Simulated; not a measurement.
# Sb_C (+1) in a 128-atom cell of C (Fd-3m)

Wanted: the geometry of Sb_C at charge +1 in C (Fd-3m), and the states that it brings. We take a cell of 128 host atoms with 1 C taken out and 1 Sb put in.

Main program and level: unnamed code; plane-wave PAW DFT, PBEsol; relaxation and single points of a defect supercell at fixed charge in a uniform background.

### 1. The structure

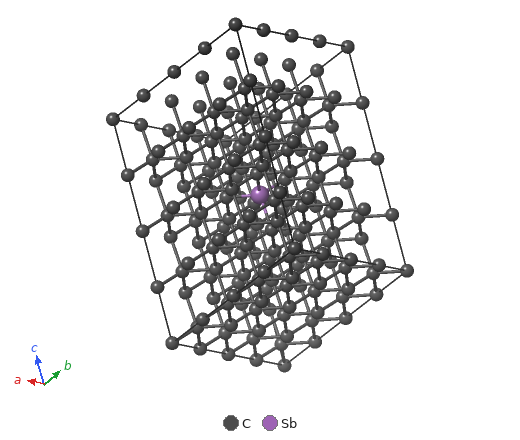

Start, viewed slightly off an axis; carbon dark grey, antimony purple. Bonds to atoms that aren't drawn are left out. Some periodic images of atoms are drawn too.

The cell holds 128 atoms: 127 C and 1 Sb. Cell: a = 10.052 Å, b = 10.052 Å, c = 10.052 Å, α = 60.0°, β = 60.0°, γ = 60.0°. It derives from C (space group Fd-3m). Nearest the centre at fractional (0.500, 0.500, 0.500): Sb85 at 0.00 Å, C86 at 1.54 Å, C84 at 1.54 Å, C78 at 1.54 Å, C54 at 1.54 Å, C87 at 2.51 Å, C83 at 2.51 Å, C79 at 2.51 Å. The cell carries charge +1.

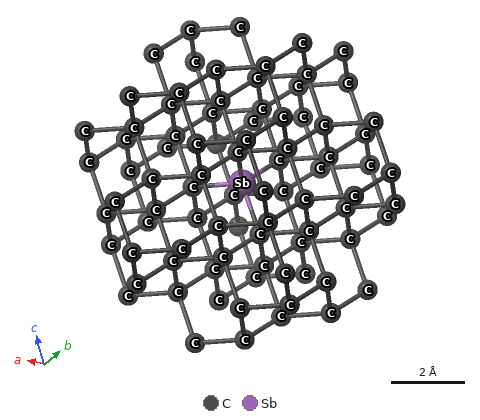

The atoms within 5 Å of the centre.

Known beforehand: the electronic dielectric constant, 5.87, and the static one, 5.87, from a response run on this crystal (DFPT, PBEsol) at that run's own cell.

The cell's shortest repeat is 10.1 Å.

### 2. Relaxation, PBEsol

Random displacements of about 0.05 Å break the site symmetry at the start, so that the relaxation can reach a distorted minimum if there is one. Forces are taken at one point at (¼, ¼, ¼). The cell holds 1 electron fewer than the neutral one, with a uniform background that keeps it neutral on the whole.

Contents of qp1.relax/input.yaml:

```yaml
crystal:
  lattice:
    - [0.0, 1.77688093, 1.77688093]
    - [1.77688093, 0.0, 1.77688093]
    - [1.77688093, 1.77688093, 0.0]
  atoms:
    - { symbol: C, position: [0.0, 0.0, 0.0] }
    - { symbol: C, position: [0.25, 0.25, 0.25] }
  supercell: [4, 4, 4]
  defects: [{ substitution: { at: 84, symbol: Sb } }]
total_charge: 1
basis:
  ecutwfc: 420
  xc_grid: 2
hamiltonian:
  xc: pbesol
  pseudopotentials: { kind: paw, paw: { folder: soft_1 }, xc_functional: pbe }
kpoints:
  mp_grid: { grid: [1, 1, 1], shift: [0.25, 0.25, 0.25] }
scf:
  occupations: { method: fixed }
  max_iter: 60
output:
  forces: true
  charged_corrections: { epsilon: 5.87, static_epsilon: 5.87 }
relax:
  f_tol: 0.02
  max_steps: 80
  random_displacement: { amplitude: 0.05, seed: 3034 }
checkpoint:
  write: "../qp1.relax.run"
  compress: false
  write_wavefunctions: true
  write_every: 100000
```

Launch:

```bash
$ dft run input.yaml --threads 4 --pin off --max-ram 7536MiB --backend cpu --events-out ev --progress --plain --runs-dir out
```

Numbers of over 12 decimals in the logs are rounded to 6 here.

Log:

```text
[... repeated set-up lines and file paths are left out, and long positions are rounded to six places ...]
Engine: dft, x86_64-unknown-linux-gnu
Pseudopotentials: kind: paw
Pseudopotential: C, paw, valence charge 4, recommended cutoff 420 eV (normal), soft_1/C.paw
Pseudopotential: Sb, paw, valence charge 15, recommended cutoff 420 eV (normal), soft_1/Sb.paw
Functional definition: PBEsol
  exchange = pbesol_x
  correlation = pbesol_c
Crystal: 128 atoms, lattice volume = 718.100 Å³
Basis set: ecut = 420 eV, 14163 PW (Γ), exchange–correlation on 144×144×144 points (8 copies of the dense FFT grid, shifted against one another)
Bands: 389, of which v1, the nominal top of the filled ones, is band 261 counted from 1 (260 counted from 0)
Symmetry: 1 space group operations
k-points: 1
Non-local potential: C, projectors of the file, l = 0: 2, l = 1: 2, l = 2: 1
Non-local potential: Sb, projectors of the file, l = 0: 2, l = 1: 2, l = 2: 2, l = 3: 1
PAW form: soft (Blöchl's): semilocal exchange-correlation on the pseudo side does not see the compensation charge
PAW frozen core: C, regenerated for the run's functional, and the local potential with it (the file was generated under x = pbe(κ = 0.804, μ = 0.219515), c = pbe(β = 0.066725))
PAW frozen core: Sb, regenerated for the run's functional, and the local potential with it (the file was generated under x = pbe(κ = 0.804, μ = 0.219515), c = pbe(β = 0.066725))
PAW one-centre angular grid: C, 110 points (default); XC on 64 Gauss nodes
PAW one-centre angular grid: Sb, 590 points (default); XC on 64 Gauss nodes
Initial density: superposition of atomic densities (chi_scale 0.1, normalization cell, long waves kept (reshape's long-wave potential 0.25 eV rms))
Initial wavefunctions: pseudopotential atomic-orbital guess
Functional: x = pbesol(κ = 0.804, μ = 0.123457), c = pbesol(β = 0.046)
SCF iter   1: F=—  HF=-37749.942164 eV  |F-HF|=—  |Δ(HF+E_count)|=         —  Δρ=1.48e-1  dr2=1.18e2  ethr=3.10e-3  ⟨swp⟩=5.0  Hψ=1318  notcnv=0  defer=126
preconditioner: auto → Resta (q_TF=auto, 2.587 Å⁻¹)  ε∞=4.3  [insulator: Δε(μ)=4.366 eV  Ē_g=17.225 eV  n_scr=180 (ndim 8)  ℏωp=31.4 eV  f_vac=0.000  ε∞_Penn≈4.3]
SCF iter   2: F=—  HF=-37717.976641 eV  |F-HF|=—  |Δ(HF+E_count)|=    3.20e1  Δρ=7.76e-2  dr2=3.18e1  ethr=3.10e-3  ⟨swp⟩=3.0  Hψ=673  notcnv=0  defer=124
SCF iter   3: F=—  HF=-37705.883430 eV  |F-HF|=—  |Δ(HF+E_count)|=    1.21e1  Δρ=1.04e-2  dr2=6.56e-1  ethr=3.10e-3  ⟨swp⟩=3.0  Hψ=538  notcnv=0  defer=125
SCF iter   4: F=—  HF=-37705.835967 eV  |F-HF|=—  |Δ(HF+E_count)|=   4.75e-2  Δρ=3.32e-3  dr2=3.75e-2  ethr=1.26e-4  ⟨swp⟩=3.0  Hψ=663  notcnv=0  defer=126
SCF iter   5: F=—  HF=-37705.862631 eV  |F-HF|=—  |Δ(HF+E_count)|=   2.67e-2  Δρ=8.21e-4  dr2=3.83e-3  ethr=7.18e-6  ⟨swp⟩=2.0  Hψ=533  notcnv=0  defer=126
SCF iter   6: F=—  HF=-37705.861975 eV  |F-HF|=—  |Δ(HF+E_count)|=   6.56e-4  Δρ=1.49e-4  dr2=9.86e-5  ethr=7.34e-7  ⟨swp⟩=3.0  Hψ=543  notcnv=0  defer=126
SCF iter   7: F=-37705.862007 eV  HF=-37705.862008 eV  |F-HF|=1.50e-6  |Δ(HF+E_count)|=   3.34e-5  Δρ=3.96e-5  dr2=6.73e-6  ethr=1.92e-9  ⟨swp⟩=6.0  Hψ=1325  notcnv=0
SCF 1 converged in 7 iterations: F = -37705.862007 eV  dr2 = 6.73e-6
  greatest PAW one-centre occupation: 1.001 electrons in one spin orbital (limit 2), on the Sb atom at site 84 (counted from 0), in its partial waves of l = 2
relax step   1: F+E_penalty+E_count = -37705.86200662 eV  Δ(F+E_penalty+E_count) = +0.000e0 eV  max|allowed force component| = 2.383e1 eV/Å  Δτ_max = 0.0000 Å  (7 SCF iters, dr2 threshold 1.00e-5 eV, accepted)
[... the SCF cycles and remarks between the steps are left out from here to the last step ...]
relax step   2: F+E_penalty+E_count = -37725.91565063 eV  Δ(F+E_penalty+E_count) = -2.005e1 eV  max|allowed force component| = 8.425e0 eV/Å  Δτ_max = 0.1964 Å  (5 SCF iters, dr2 threshold 1.00e-4 eV, accepted)
relax step   3: F+E_penalty+E_count = -37731.98518944 eV  Δ(F+E_penalty+E_count) = -6.070e0 eV  max|allowed force component| = 5.224e-1 eV/Å  Δτ_max = 0.1657 Å  (5 SCF iters, dr2 threshold 1.00e-4 eV, accepted)
relax step   4: F+E_penalty+E_count = -37732.17677266 eV  Δ(F+E_penalty+E_count) = -1.916e-1 eV  max|allowed force component| = 1.161e-1 eV/Å  Δτ_max = 0.0214 Å  (5 SCF iters, dr2 threshold 1.71e-5 eV, accepted)
relax step   5: F+E_penalty+E_count = -37732.18003538 eV  Δ(F+E_penalty+E_count) = -3.263e-3 eV  max|allowed force component| = 1.701e-2 eV/Å  Δτ_max = 0.0032 Å  (4 SCF iters, dr2 threshold 8.42e-7 eV, accepted)
iter 1 solved again at ethr=4.00e-11 eV; its pass at ethr=3.10e-3 eV (dr2=2.09e-7 eV) is discarded
SCF iter   1: F=—  HF=-37732.180032 eV  |F-HF|=—  |Δ(HF+E_count)|=         —  Δρ=6.52e-6  dr2=2.09e-7  ethr=4.00e-11  ⟨swp⟩=1.0  Hψ=870  notcnv=0  defer=119
SCF iter   2: F=-37732.180035 eV  HF=-37732.180035 eV  |F-HF|=3.56e-9  |Δ(HF+E_count)|=   3.91e-6  Δρ=3.49e-6  dr2=5.61e-8  ethr=1.92e-11  ⟨swp⟩=2.0  Hψ=1176  notcnv=0
SCF 6 converged in 2 iterations: F = -37732.180035 eV  dr2 = 5.61e-8
relax step   6: F+E_penalty+E_count = -37732.18003543 eV  Δ(F+E_penalty+E_count) = -4.312e-8 eV  max|allowed force component| = 1.701e-2 eV/Å  Δτ_max = 0.0000 Å  (2 SCF iters, accepted)
NSCF: frozen V_eff on 1 k-points
the band table was solved once a step of the walk had ended and its energy, with any forces and stress, was formed, with the checks that follow a solve (1838 applications of the Hamiltonian). They found nothing against the state; [...]
SCF converged after 2 iterations
Free energy (F): -37732.180035 eV
Harris-Foulkes:  -37732.180035 eV  (|F-HF|=3.56e-9)
Internal energy: -37732.180035 eV  (E = F + TS)
E sigma→0 (E₀):  -37732.180035 eV
Fermi energy:    13.830216 eV
--- Per-component energies (eV) ---
  E_band       = 2329.540512
  E_kinetic    = 11658.460975
  E_local      = -8253.861820  (includes V_loc(G=0)·N_el)
  E_nonlocal   = 3319.479574
  E_hartree    = 2269.328342
  E_xc         = -6133.458172
  E_vxc        = -7568.610265  (∫ρ·V_xc dr)
  E_paw        = -16681.108075  (= ΣΔE_a)
  E_vpaw       = -1364.584770  (= ΣTr[D̂ρ^β])
  E_aug_tail   = 0.002741  (compensation charges beyond the density's cutoff)
  E_ewald      = -23914.035218
  E_core_change = 3.011617  (= ΣΔE_core)
  E_smearing   = -0.000000  (= −TS)
  E_closure    = 0.000000  (closes the sum)
  E_deformation_potential = 22.269332  (in the stress; not in F)
  Σ components = -37732.180035   (vs F -37732.180035, Δ=0.00e0)
--- Forces (eV/Å), atoms counted from 1 ---
  atom   1  C     -0.00165083    -0.00144582    -0.00155024
  atom   2  C      0.00008301     0.00159011     0.00060864
  [... 50 atoms left out ...]
  atom  53  C     -0.00379482    -0.01019695     0.00176055
  atom  54  C     -0.00221905     0.00958768     0.01177065
  atom  55  C      0.00296474    -0.00271561    -0.01058129
  [... 22 atoms left out ...]
  atom  78  C     -0.00028989    -0.00950696     0.01624884
  [... 4 atoms left out ...]
  atom  83  C     -0.00773608    -0.00507479    -0.00262168
  atom  84  C      0.00838452     0.01701123    -0.00062698
  atom  85  Sb    -0.00030449    -0.00943581    -0.00986028
  atom  86  C      0.00656371     0.00834193    -0.00057721
  [... 22 atoms left out ...]
  atom 109  C     -0.00259966     0.00662339    -0.00254520
  [... 7 atoms left out ...]
  atom 117  C     -0.00431316     0.00802912     0.00341822
  [... 11 atoms left out ...]
  max |Σ_I F_I| component: 4.00e-5 eV/Å
--- Charged-cell corrections in eV (Makov–Payne, q = +1.000 e, ε = 5.870) ---
  F (periodic)     = -37732.180035  (uncorrected; the corrections below are reported, never added to it)
  E_corr1          = +0.395605  (monopole, q²α_M/2εL)
  F Makov-Payne    = -37731.784431  (F + E_corr1; no measured alignment; for a localised charge, not one spread in a band: unchecked)
  no potential alignment in this run, which stands beside a crystal: run the host's input off dft write-host-input, and read the two finished runs by dft place-levels (neither reads a slab, a wire or a sheet, whose cell leaves a vacuum)
--- Band table (eV) ---
  k-point 0: bands = ["-15.7935", "-15.7901", "-15.7901", "-15.5868", [... 381 left out ...] "24.7755", "24.7759", "24.7815", "24.8651"]
--- Relaxed structure (6 steps of the walk, 6 accepted, 0 SCFs on fresh bases) ---
  F+E_penalty+E_count = -37732.18003543 eV   max|allowed force component| = 1.701e-2 eV/Å
  atoms:
    - { symbol: C, position: [-9.360289707413576e-5, -0.000177, 0.000214] }
    - { symbol: C, position: [0.062404, 0.062327, 0.062720] }
    [... 50 atoms left out ...]
    - { symbol: C, position: [0.240985, 0.500910, 0.501328] }
    - { symbol: C, position: [0.272871, 0.575409, 0.575802] }
    - { symbol: C, position: [0.240746, 0.501089, 0.756787] }
    [... 22 atoms left out ...]
    - { symbol: C, position: [0.575490, 0.272739, 0.575872] }
    [... 4 atoms left out ...]
    - { symbol: C, position: [0.500989, 0.500939, 0.241287] }
    - { symbol: C, position: [0.575468, 0.575452, 0.273132] }
    - { symbol: Sb, position: [0.500159, 0.500009, 0.500401] }
    - { symbol: C, position: [0.575948, 0.575897, 0.576238] }
    [... 22 atoms left out ...]
    - { symbol: C, position: [0.756491, 0.240644, 0.501471] }
    [... 7 atoms left out ...]
    - { symbol: C, position: [0.756471, 0.501229, 0.501585] }
    [... 11 atoms left out ...]
```

It took 2.9 min on 4 threads of AMD EPYC 7571, shared host; peak memory 2 GiB; 11 min of CPU time.

Step by step:

| step | energy less that of the first step (eV) | largest force component (eV/Å) |
| --- | --- | --- |
| 1 | 0.0000 | 23.8292 |
| 2 | -20.0536 | 8.4249 |
| 3 | -26.1232 | 0.5224 |
| 4 | -26.3148 | 0.1161 |
| 5 | -26.3180 | 0.0170 |
| 6 | -26.3180 | 0.0170 |

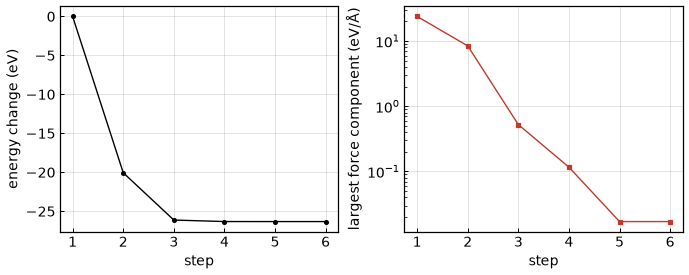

Energy and largest force along the relaxation.

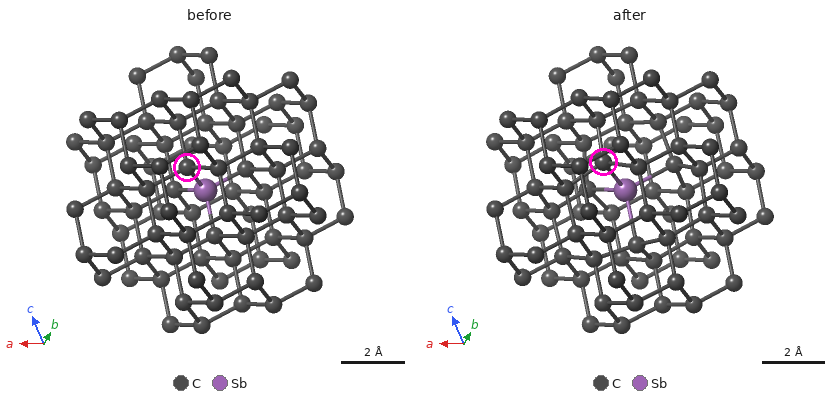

Before and after: the atoms that start within 5 Å of the centre. C86, which moves most, is ringed if it is among them.

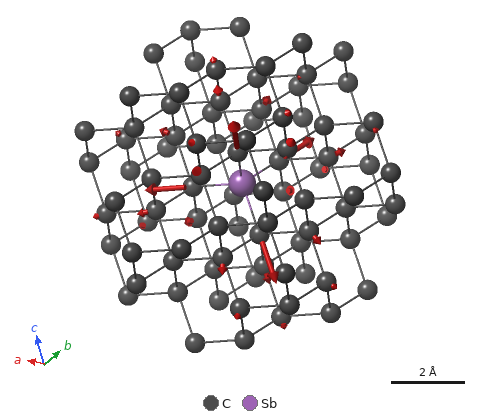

Displacements in the relaxation from the typed sites near the centre, exaggerated, the mean shift taken out; the longest in the cell stands for 0.33 Å.

The atoms that moved most (Å, from the sites as typed, ahead of the random displacement, the mean shift of all atoms taken out):

| atom | dx | dy | dz | length |
| --- | --- | --- | --- | --- |
| C86 | 0.192 | 0.192 | 0.192 | 0.333 |
| C78 | -0.188 | 0.186 | -0.189 | 0.325 |
| C84 | -0.189 | -0.189 | 0.186 | 0.325 |
| C54 | 0.185 | -0.188 | -0.189 | 0.325 |
| C93 | 0.056 | 0.019 | 0.056 | 0.082 |
| C79 | -0.019 | 0.055 | -0.057 | 0.082 |
| C117 | 0.019 | 0.056 | 0.056 | 0.082 |
| C87 | 0.056 | 0.056 | 0.019 | 0.082 |

The largest force component ends at 0.0170 eV/Å, within the tolerance of 0.02 eV/Å. The energy fell by 26.32 eV, counted from the randomly displaced start.

Neighbours of Sb85 at the end:

| atom | distance (Å) |
| --- | --- |
| C84 | 1.865 |
| C78 | 1.865 |
| C54 | 1.865 |
| C86 | 1.867 |
| C117 | 2.588 |
| C87 | 2.589 |
| C93 | 2.589 |
| C115 | 2.592 |
| C109 | 2.592 |
| C91 | 2.592 |
| C79 | 2.592 |
| C55 | 2.592 |
| C61 | 2.592 |
| C77 | 2.595 |
| C83 | 2.596 |
| C53 | 2.596 |

(Continued in part 2 of 2.)

[Logs are printed without paths, hosts, clocks, repeated set-up lines and the standing remarks that a program may print on its own settings, such as how far it seeks lower states.]

[Hosts, paths, dates, database ids (printed as entryN), source tags and the programs' standing remarks are cut or masked in the printed files.]

[A defect's name tells the site on which it was built; relaxed atoms can leave that site.]

[For some hosts the program warned that the k-mesh of the response run may be too coarse for force constants and the static dielectric constant; such warnings are not shown here.]
